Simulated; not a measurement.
# Run report: C₂H₅FNSi, single-point calculation

C₂H₅FNSi, multiplicity 2, SMILES C=C[Si](N)F, computed with UKS B97M-V/def2-TZVPP.

The geometry comes from this level: PBE0-D4/def2-TZVP.

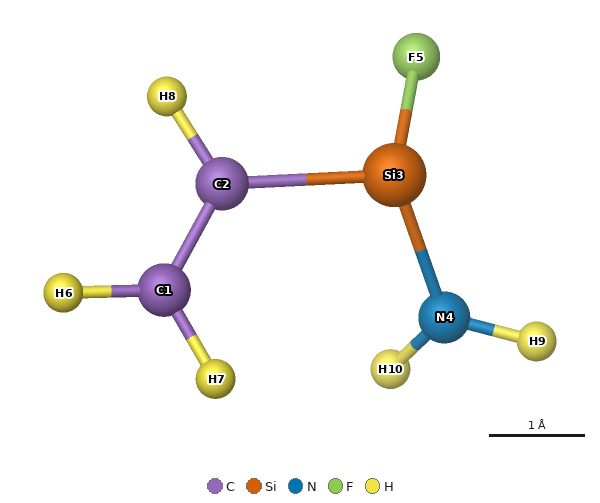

*The structure (ball-and-stick view, seen at a tilt; atoms are numbered from 1 in the order of the input).*

## The input
```yaml
crystal:
  periodic: [false, false, false]
  atoms:
    - {symbol: C, position_ang: [-0.738328, 1.181180, -0.941933]}
    - {symbol: C, position_ang: [-0.674199, -0.150418, -0.916980]}
    - {symbol: Si, position_ang: [0.665958, -1.076581, -0.046202]}
    - {symbol: N, position_ang: [1.160306, -0.187034, 1.316747]}
    - {symbol: F, position_ang: [0.086702, -2.544310, 0.286282]}
    - {symbol: H, position_ang: [-1.512538, 1.711641, -1.489140]}
    - {symbol: H, position_ang: [-0.013912, 1.795413, -0.414643]}
    - {symbol: H, position_ang: [-1.408315, -0.721518, -1.482216]}
    - {symbol: H, position_ang: [2.016613, -0.382512, 1.806147]}
    - {symbol: H, position_ang: [0.500911, 0.322940, 1.884938]}
basis:
  gaussian: {orbitals: def2-TZVPP}
magnetization: {spin_polarized: true, initial_magnetization: 1}
hamiltonian: {xc: {name: B97M-V}}
output: {orbitals: {seedname: orbitals}}
```

Run on 4 CPU threads, shared host.

## Output
```
Functional definition: B97M-V
  name "B97M-V"
  cite "Mardirossian & Head-Gordon, J. Chem. Phys. 142, 074111 (2015) doi:10.1063/1.4907719"
  cite "Becke, J. Chem. Phys. 107, 8554 (1997) doi:10.1063/1.475007"
  cite "Vydrov & Van Voorhis, J. Chem. Phys. 133, 244103 (2010) doi:10.1063/1.3521275"
  # Of w^i u^j: cxij and so on, Table III.
  parameter cx00 = 1.000
  parameter cx01 = 1.308
  parameter cx02 = 1.901
  parameter cx10 = 0.416
  parameter cx11 = 3.070
  parameter css00 = 1.000
  parameter css02 = -1.855
  parameter css10 = -5.668
  parameter css32 = -20.497
  parameter css42 = -20.364
  parameter cos00 = 1.000
  parameter cos01 = 1.573
  parameter cos03 = -6.298
  parameter cos10 = 2.535
  parameter cos32 = -6.427
  parameter b = 6.0
  parameter c = 0.01
  gx(w, u) = cx00 + cx01*u + cx02*u^2 + (cx10 + cx11*u)*w
  gss(w, u) = css00 + css02*u^2 + css10*w + (css32*w^3 + css42*w^4)*u^2
  gos(w, u) = cos00 + cos01*u + cos03*u^3 + cos10*w + cos32*w^3*u^2
  exchange = spin_sum(e_x_unif_s*gx(b97_w, b97_u_x))
  correlation = spin_sum(e_c_pw_mod_same_spin*gss(b97_w, b97_u_same))
      + integral(e_c_pw_mod_opposite_spin*gos(b97_w_opposite, b97_u_opposite)) + vv10(b, c)
1254 factors; their error is unknown
mean field evaluation 1: about -14219.8395 eV, gradient 6.6e1 eV
mean field evaluation 2: about -14156.1270 eV, gradient 1.2e2 eV
mean field evaluation 4: about -14238.5694 eV, gradient 1.9e1 eV
mean field evaluation 8: about -14240.5407 eV, gradient 2.7e-1 eV
mean field evaluation 16: about -14240.5183 eV, gradient 1.6e-3 eV
mean field -14240.51826797 eV, -523.3293937781 hartree, gradient 5.6e-5 eV, S^2 0.753771; 0 other end points of the search recorded, 0 dependent functions left out
reference -14240.51832866 eV, -523.3293960083 hartree; 24, 23 occupied and 212, 213 virtual orbitals, 1254 factors
Total energy: -14240.51832866 eV, -523.3293960083 hartree
```

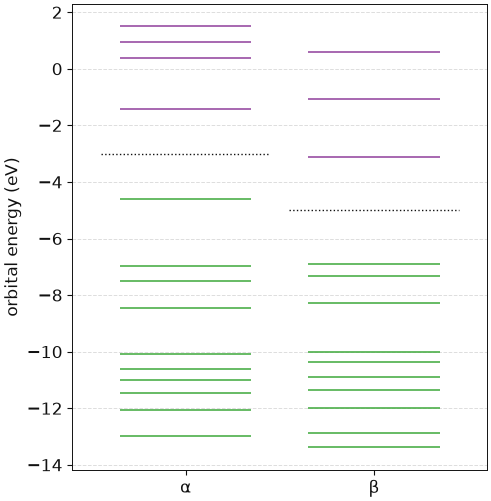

*Orbital energies near the frontier for α and β spins; the dotted line parts filled from empty levels, and levels within 0.02 eV of each other stand side by side.*

α: highest filled −4.62 eV, lowest empty −1.41 eV, 3.21 eV apart; β: highest filled −6.90 eV, lowest empty −3.12 eV, 3.78 eV apart.

## Key numbers

| quantity | value |
| --- | --- |
| outcome | converged |
| total energy | −14240.5183 eV |
| ⟨S²⟩ | 0.754 |
| SCF solution under orbital rotations | stable |
| HOMO (either spin) | −4.62 eV |
| LUMO (either spin) | −3.12 eV |
| wall time | 8 s (CPU time 29 s) |
| peak memory | 0.52 GiB |
